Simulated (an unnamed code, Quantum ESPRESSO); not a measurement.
System: K2Se, space group Fm-3m.

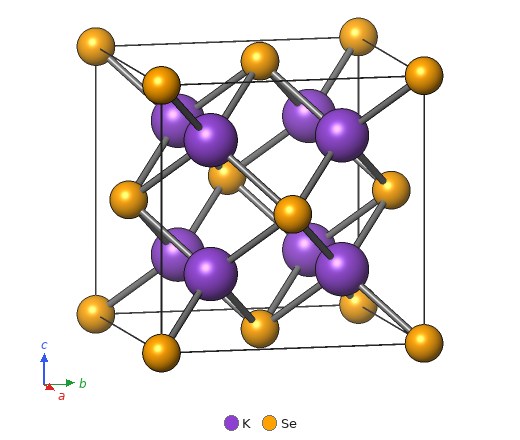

The structure (potassium purple, selenium orange). Some periodic images of atoms are drawn too.

Symmetry: Fm-3m, No. 225, cubic system. The conventional cell has a = 7.451 Å, b = 7.451 Å, c = 7.451 Å, α = 90.00°, β = 90.00°, γ = 90.00°. K has 4 Se at 3.23 Å nearest. Se has 8 K at 3.23 Å nearest. Farther neighbours and most contacts between anions are not listed.

```yaml
crystal:
  lattice:
    - [-3.72555, 0.00000, 3.72555]
    - [0.00000, 3.72555, 3.72555]
    - [-3.72555, 3.72555, 0.00000]
  atoms:
    - { symbol: K, position: [0.75000, 0.75000, 0.75000] }
    - { symbol: K, position: [0.25000, 0.25000, 0.25000] }
    - { symbol: Se, position: [0.00000, 0.00000, 0.00000] }
```

Computed with the unnamed code: DFT LDA, scalar-relativistic, plane waves, PseudoDojo norm-conserving pseudopotentials. Settings: cutoff 1061.24 eV, 6×6×6 k-mesh, fixed occupations.

Transverse modes.

**Question.** Predict the infrared spectrum.

3 atoms give 6 optical modes at Γ; symmetry groups them and decides which can show, and 1 distinct line is stronger than 1 % of the strongest. The crystal has an inversion centre, so only odd (u) modes absorb infrared light. The strongest infrared line lies at 134 cm⁻¹ (T1u).

Transverse modes. Lines of the infrared spectrum (strongest = 100):

```tsv
position (cm⁻¹)	label	IR intensity ((D/Å)²/amu), degenerate modes summed, relative
127	T2g	0.0
134	T1u	100
```

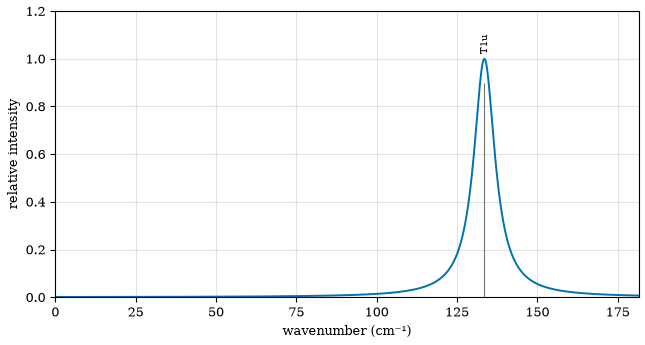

The infrared spectrum, broadened with Lorentzians of width 8 cm⁻¹; bars mark the lines.

Cost of the run (unnamed code, DFPT phonons, LDA, K2Se, 3 atoms, k-mesh 6×6×6, cutoff 1061.2 eV): 86 s of wall time on 4 threads of Arm Neoverse V1, shared host.

[Host names and launcher messages were left out of these logs when they were recorded.]

[Logs are printed without paths, hosts, clocks, repeated set-up lines and the standing remarks that a program may print on its own settings, such as how far it seeks lower states.]

[Hosts, paths, dates, database ids (printed as entryN), source tags and the programs' standing remarks are cut or masked in the printed files.]

[This study's Quantum ESPRESSO runs used version 7.5.]
